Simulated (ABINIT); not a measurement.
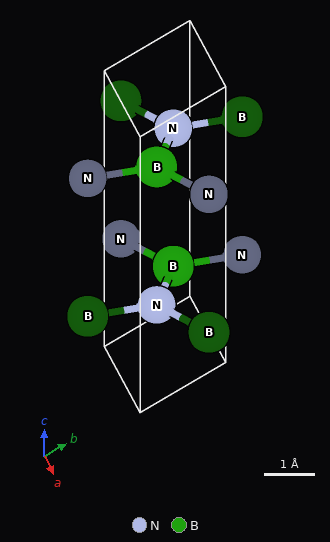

**Figure 1.** The input geometry (ball-and-stick view of the cell of the calculation, seen at an oblique angle; neighbours outside the cell are drawn fainter). Near neighbours in the crystal (not all of them lie inside the picture): N has 3 B at 1.44 Å; B has 3 N at 1.44 Å.

Run report: BN, dielectric calculation (part 1 of 3)

- system: BN (P6₃/mmc, 4 atoms in the cell)
- method: Kohn-Sham DFT of a periodic cell, PBEsol, PseudoDojo NC SR PBEsol v0.4.1 standard, no spin polarisation (ABINIT 10.8.3)

The structure derives from an entry of the Crystallography Open Database.

### Output
```
.Version 10.8.3 of ABINIT
 DATASET    1 : space group P6_3/m m c (#194); Bravais hP (primitive hexag.)
================================================================================
 Values of the parameters that define the memory need for DATASET  1.
     intxc =       0    ionmov =       0      iscf =       7    lmnmax =       4
     lnmax =       4     mgfft =      72  mpssoang =       2    mqgrid =    3387
     natom =       4  nloc_mem =       1    nspden =       1   nspinor =       1
    nsppol =       1      nsym =      24    n1xccc =    2501    ntypat =       2
    occopt =       1   xclevel =       2
       mpw =        2519          nfft =       52488          nkpt =          28
================================================================================
================================================================================

 DATASET    2 : space group P6_3/m m c (#194); Bravais hP (primitive hexag.)
================================================================================
 Values of the parameters that define the memory need for DATASET  2 (RF).
     intxc =       0      iscf =      -3    lmnmax =       4     lnmax =       4
     mgfft =      72  mpssoang =       2    mqgrid =    3387     natom =       4
  nloc_mem =       1    nspden =       1   nspinor =       1    nsppol =       1
      nsym =      24    n1xccc =    2501    ntypat =       2    occopt =       1
   xclevel =       2
      nfft =       52488          nkpt =         200
================================================================================
================================================================================

 DATASET    3 : space group P6_3/m m c (#194); Bravais hP (primitive hexag.)
================================================================================
 Values of the parameters that define the memory need for DATASET  3 (RF).
     intxc =       0      iscf =       7    lmnmax =       4     lnmax =       4
     mgfft =      72  mpssoang =       2    mqgrid =    3387     natom =       4
  nloc_mem =       1    nspden =       1   nspinor =       1    nsppol =       1
      nsym =      24    n1xccc =    2501    ntypat =       2    occopt =       1
   xclevel =       2
      nfft =       52488          nkpt =         200
================================================================================
================================================================================

--------------------------------------------------------------------------------
------------- Echo of variables that govern the present computation ------------
--------------------------------------------------------------------------------
 -outvars: echo values of preprocessed input variables --------
            acell      1.0000000000E+00  1.0000000000E+00  1.0000000000E+00 Bohr
              amu      1.40067400E+01  1.08110000E+01
           diemac      6.00000000E+00
             ecut      3.60000000E+01 Hartree
           getddk1          0
           getddk2          0
           getddk3          2
           getwfk1          0
           getwfk2          1
           getwfk3          1
             iscf1          7
             iscf2         -3
             iscf3          7
              ixc     -116133
           jdtset        1    2    3
                       outvar_i_n : Printing only first  50 k-points.
           kptopt1          1
           kptopt2          2
           kptopt3          2
         kptrlatt       10    0    0      0   10    0      0    0    4
          kptrlen      4.72098939E+01
            natom           4
            nband1          8
            nband2          8
            nband3          8
           ndtset           3
            ngfft          27      27      72
             nkpt1         28
             nkpt2        200
             nkpt3        200
             nqpt1          0
             nqpt2          1
             nqpt3          1
            nstep          80
             nsym          24
           ntypat           2
        optdriver1          0
        optdriver2          1
        optdriver3          1
           prtden           0
        prtebands           0
           prteig           0
            prtwf1          1
            prtwf2          1
            prtwf3          0
           rfelfd1          0
           rfelfd2          2
           rfelfd3          3
            rprim      4.7209893936E+00  0.0000000000E+00  0.0000000000E+00
                      -2.3604946968E+00  4.0884967459E+00  0.0000000000E+00
                       0.0000000000E+00  0.0000000000E+00  1.2539655645E+01
           shiftk      0.00000000E+00  0.00000000E+00  5.00000000E-01
          spgroup         194
           tolvrs1     1.00000000E-15
           tolvrs2     0.00000000E+00
           tolvrs3     1.00000000E-09
           tolwfr1     0.00000000E+00
           tolwfr2     1.00000000E-18
           tolwfr3     0.00000000E+00
            typat      1  1  2  2
                       outvars : Printing only first  50 k-points.
           xangst      1.2491199992E+00  7.2117976777E-01  1.6589249989E+00
                       5.0094984823E-17  1.4423595355E+00  4.9767749966E+00
                       1.2491199992E+00  7.2117976777E-01  4.9767749966E+00
                       5.0094984823E-17  1.4423595355E+00  1.6589249989E+00
            xcart      2.3604946968E+00  1.3628322486E+00  3.1349139113E+00
                       9.4665801598E-17  2.7256644973E+00  9.4047417339E+00
                       2.3604946968E+00  1.3628322486E+00  9.4047417339E+00
                       9.4665801598E-17  2.7256644973E+00  3.1349139113E+00
             xred      6.6666666667E-01  3.3333333333E-01  2.5000000000E-01
                       3.3333333333E-01  6.6666666667E-01  7.5000000000E-01
                       6.6666666667E-01  3.3333333333E-01  7.5000000000E-01
                       3.3333333333E-01  6.6666666667E-01  2.5000000000E-01
            znucl        7.00000    5.00000

================================================================================

 chkinp: Checking input parameters for consistency, jdtset=   1.

 chkinp: Checking input parameters for consistency, jdtset=   2.

 chkinp: Checking input parameters for consistency, jdtset=   3.

================================================================================
== DATASET  1 ==================================================================

--- !DatasetInfo
iteration_state: {dtset: 1, }
dimensions: {natom: 4, nkpt: 28, mband: 8, nsppol: 1, nspinor: 1, nspden: 1, mpw: 2519, }
cutoff_energies: {ecut:  36.0, pawecutdg:  -1.0, }
electrons: {nelect:   1.60000000E+01, charge:   0.00000000E+00, occopt:   1.00000000E+00, tsmear:   1.00000000E-02, }
meta: {optdriver: 0, ionmov: 0, optcell: 0, iscf: 7, paral_kgb: 0, }
...

 Real(R)+Recip(G) space primitive vectors, cartesian coordinates (Bohr,Bohr^-1):
 R(1)=  4.7209894  0.0000000  0.0000000  G(1)=  0.2118200  0.1222943  0.0000000
 R(2)= -2.3604947  4.0884967  0.0000000  G(2)=  0.0000000  0.2445887  0.0000000
 R(3)=  0.0000000  0.0000000 12.5396556  G(3)=  0.0000000  0.0000000  0.0797470
 Unit cell volume ucvol=  2.4203730E+02 bohr^3
 Angles (23,13,12)=  9.00000000E+01  9.00000000E+01  1.20000000E+02 degrees

 getcut: wavevector=  0.0000  0.0000  0.0000  ngfft=  27  27  72
         ecut(hartree)=     36.000   => boxcut(ratio)=   2.04104

--- Pseudopotential description ------------------------------------------------
- pspini: atom type   1  psp file is ./N.upf
   7.00000   5.00000  180301                  znucl, zion, pspdat
12 -116133 1 -1 1058                          pspcod,pspxc,lmax,lloc,mmax
     nproj     2     2

- pspini: atom type   2  psp file is ./B.upf
   5.00000   3.00000  180301                  znucl, zion, pspdat
12 -116133 1 -1 1534                          pspcod,pspxc,lmax,lloc,mmax
     nproj     2     2

   2.70932157E+02                                ecore*ucvol(ha*bohr**3)
--------------------------------------------------------------------------------

================================================================================

--- !BeginCycle
iteration_state: {dtset: 1, }
solver: {iscf: 7, nstep: 80, nline: 4, wfoptalg: 0, }
tolerances: {tolvrs: 1.00E-15, }
...

     iter   Etot(hartree)      deltaE(h)  residm     vres2
 ETOT  1  -26.574658866190    -2.657E+01 4.795E-01 5.112E+02
 ETOT  2  -26.675828216551    -1.012E-01 7.194E-04 1.559E+02
 ETOT  3  -26.733420235192    -5.759E-02 6.924E-04 1.745E+01
 ETOT  4  -26.738812878078    -5.393E-03 5.641E-05 1.301E-01
 ETOT  5  -26.738827029441    -1.415E-05 3.015E-06 3.490E-03
 ETOT  6  -26.738827571347    -5.419E-07 1.736E-08 3.293E-04
 ETOT  7  -26.738827686110    -1.148E-07 1.671E-09 2.881E-06
 ETOT  8  -26.738827687209    -1.099E-09 7.969E-11 1.548E-08
 ETOT  9  -26.738827687217    -7.848E-12 3.960E-12 1.115E-09
 ETOT 10  -26.738827687217     2.025E-13 2.370E-13 1.118E-11
 ETOT 11  -26.738827687218    -4.903E-13 8.738E-15 1.066E-12
 ETOT 12  -26.738827687218    -4.263E-14 4.738E-16 1.935E-14
 ETOT 13  -26.738827687217     6.288E-13 2.486E-17 3.781E-16

 At SCF step   13       vres2   =  3.78E-16 < tolvrs=  1.00E-15 =>converged.

 Cartesian components of stress tensor (hartree/bohr^3)
  sigma(1 1)= -9.43549535E-05  sigma(3 2)=  0.00000000E+00
  sigma(2 2)= -9.43549536E-05  sigma(3 1)=  0.00000000E+00
  sigma(3 3)= -1.30901487E-05  sigma(2 1)=  0.00000000E+00

--- !ResultsGS
iteration_state: {dtset: 1, }
comment   : Summary of ground state results
lattice_vectors:
- [  4.7209894,   0.0000000,   0.0000000, ]
- [ -2.3604947,   4.0884967,   0.0000000, ]
- [  0.0000000,   0.0000000,  12.5396556, ]
lattice_lengths: [   4.72099,    4.72099,   12.53966, ]
lattice_angles: [ 90.000,  90.000, 120.000, ] # degrees, (23, 13, 12)
lattice_volume:   2.4203730E+02
convergence: {deltae:  6.288E-13, res2:  3.781E-16, residm:  2.486E-17, diffor: null, }
etotal    :  -2.67388277E+01
entropy   :   0.00000000E+00
fermie    :   1.03906072E-01
cartesian_stress_tensor: # hartree/bohr^3
- [ -9.43549535E-05,   0.00000000E+00,   0.00000000E+00, ]
- [  0.00000000E+00,  -9.43549536E-05,   0.00000000E+00, ]
- [  0.00000000E+00,   0.00000000E+00,  -1.30901487E-05, ]
pressure_GPa:   1.9791E+00
xred      :
- [  6.6667E-01,   3.3333E-01,   2.5000E-01,  N]
- [  3.3333E-01,   6.6667E-01,   7.5000E-01,  N]
- [  6.6667E-01,   3.3333E-01,   7.5000E-01,  B]
- [  3.3333E-01,   6.6667E-01,   2.5000E-01,  B]
cartesian_forces: # hartree/bohr
- [  2.28142451E-28,  -1.31718105E-28,  -0.00000000E+00, ]
- [ -2.28142451E-28,   1.31718105E-28,  -0.00000000E+00, ]
- [  2.28142451E-28,   2.63436210E-28,  -0.00000000E+00, ]
- [ -2.28142451E-28,  -2.63436210E-28,  -0.00000000E+00, ]
force_length_stats: {min:   2.63436210E-28, max:   3.48493350E-28, mean:   3.05964780E-28, }
...

 Integrated electronic density in atomic spheres:
 ------------------------------------------------
 Atom  Sphere_radius  Integrated_density
    1        2.00000          5.76997225
    2        2.00000          5.76997225
    3        2.00000          3.53579226
    4        2.00000          3.53579226
================================================================================

 ----iterations are completed or convergence reached----

 Mean square residual over all n,k,spin=   23.572E-20; max=  24.861E-18
 reduced coordinates (array xred) for    4 atoms
       0.666666666667      0.333333333333      0.250000000000
       0.333333333333      0.666666666667      0.750000000000
       0.666666666667      0.333333333333      0.750000000000
       0.333333333333      0.666666666667      0.250000000000
 rms dE/dt=  7.9269E-28; max dE/dt=  1.0771E-27; dE/dt below (all hartree)
    1      -0.000000000000      0.000000000000      0.000000000000
    2       0.000000000000     -0.000000000000      0.000000000000
    3      -0.000000000000     -0.000000000000      0.000000000000
    4       0.000000000000      0.000000000000      0.000000000000

 cartesian coordinates (angstrom) at end:
    1      1.24911999915653     0.72117976777119     1.65892499887731
    2      0.00000000000000     1.44235953554239     4.97677499663194
    3      1.24911999915653     0.72117976777119     4.97677499663194
    4      0.00000000000000     1.44235953554239     1.65892499887731

 cartesian forces (hartree/bohr) at end:
    1      0.00000000000000    -0.00000000000000    -0.00000000000000
    2     -0.00000000000000     0.00000000000000    -0.00000000000000
    3      0.00000000000000     0.00000000000000    -0.00000000000000
    4     -0.00000000000000    -0.00000000000000    -0.00000000000000
 frms,max,avg= 1.7834716E-28 2.6343621E-28   0.000E+00  0.000E+00  0.000E+00 h/b

 cartesian forces (eV/Angstrom) at end:
    1      0.00000000000000    -0.00000000000000    -0.00000000000000
    2     -0.00000000000000     0.00000000000000    -0.00000000000000
    3      0.00000000000000     0.00000000000000    -0.00000000000000
    4     -0.00000000000000    -0.00000000000000    -0.00000000000000
 frms,max,avg= 9.1709796E-27 1.3546435E-26   0.000E+00  0.000E+00  0.000E+00 e/A
 length scales=  1.000000000000  1.000000000000  1.000000000000 bohr
              =  0.529177210544  0.529177210544  0.529177210544 angstroms
 Fermi (or HOMO) energy (hartree) =   0.10391   Average Vxc (hartree)=  -0.38169
 Eigenvalues (hartree) for nkpt=  28  k points:
 kpt#   1, nband=  8, wtk=  0.00500, kpt=  0.0000  0.0000  0.1250 (reduced coord)
  -0.55060   -0.54024   -0.12726   -0.05366    0.05511    0.05511    0.05640    0.05640
 prteigrs : prtvol=0 or 1, do not print more k-points.

--- !EnergyTerms
iteration_state     : {dtset: 1, }
comment             : Components of total free energy in Hartree
kinetic             :  1.86957788069293E+01
hartree             :  8.13601473971971E+00
xc                  : -8.59047588212588E+00
Ewald energy        : -1.83721330742730E+01
psp_core            :  1.11938185722648E+00
local_psp           : -2.55682053768336E+01
non_local_psp       : -2.15918875785997E+00
total_energy        : -2.67388276872170E+01
total_energy_eV     : -7.27600567961593E+02
band_energy         : -2.54347011058960E+00
...

 Cartesian components of stress tensor (hartree/bohr^3)
  sigma(1 1)= -9.43549535E-05  sigma(3 2)=  0.00000000E+00
  sigma(2 2)= -9.43549536E-05  sigma(3 1)=  0.00000000E+00
  sigma(3 3)= -1.30901487E-05  sigma(2 1)=  0.00000000E+00

-Cartesian components of stress tensor (GPa)         [Pressure=  1.9791E+00 GPa]
- sigma(1 1)= -2.77601858E+00  sigma(3 2)=  0.00000000E+00
- sigma(2 2)= -2.77601858E+00  sigma(3 1)=  0.00000000E+00
- sigma(3 3)= -3.85125472E-01  sigma(2 1)=  0.00000000E+00

================================================================================
== DATASET  2 ==================================================================

--- !DatasetInfo
iteration_state: {dtset: 2, }
dimensions: {natom: 4, nkpt: 200, mband: 8, nsppol: 1, nspinor: 1, nspden: 1, mpw: 2519, }
cutoff_energies: {ecut:  36.0, pawecutdg:  -1.0, }
electrons: {nelect:   1.60000000E+01, charge:   0.00000000E+00, occopt:   1.00000000E+00, tsmear:   1.00000000E-02, }
meta: {optdriver: 1, rfelfd: 2, }
...

 mkfilename : getwfk/=0, take file _WFK from output of DATASET   1.

 Real(R)+Recip(G) space primitive vectors, cartesian coordinates (Bohr,Bohr^-1):
 R(1)=  4.7209894  0.0000000  0.0000000  G(1)=  0.2118200  0.1222943  0.0000000
 R(2)= -2.3604947  4.0884967  0.0000000  G(2)=  0.0000000  0.2445887  0.0000000
 R(3)=  0.0000000  0.0000000 12.5396556  G(3)=  0.0000000  0.0000000  0.0797470
 Unit cell volume ucvol=  2.4203730E+02 bohr^3
 Angles (23,13,12)=  9.00000000E+01  9.00000000E+01  1.20000000E+02 degrees
 setup1 : take into account q-point for computing boxcut.

 getcut: wavevector=  0.0000  0.0000  0.0000  ngfft=  27  27  72
         ecut(hartree)=     36.000   => boxcut(ratio)=   2.04104
--------------------------------------------------------------------------------

 ==>  initialize data related to q vector <==

 The list of irreducible perturbations for this q vector is:
    1)    idir= 1    ipert=   5
    2)    idir= 2    ipert=   5
    3)    idir= 3    ipert=   5

================================================================================

--------------------------------------------------------------------------------
 Perturbation wavevector (in red.coord.)   0.000000  0.000000  0.000000
 Perturbation : derivative vs k along direction   1
 The set of symmetries contains only one element for this perturbation.
 symkpt : not enough symmetry to change the number of k points.

--------------------------------------------------------------------------------

--------------------------------------------------------------------------------

 Initialisation of the first-order wave-functions :
  ireadwf=   0

--- !BeginCycle
iteration_state: {dtset: 2, }
solver: {iscf: -3, nstep: 80, nline: 4, wfoptalg: 0, }
tolerances: {tolwfr: 1.00E-18, }
...
```
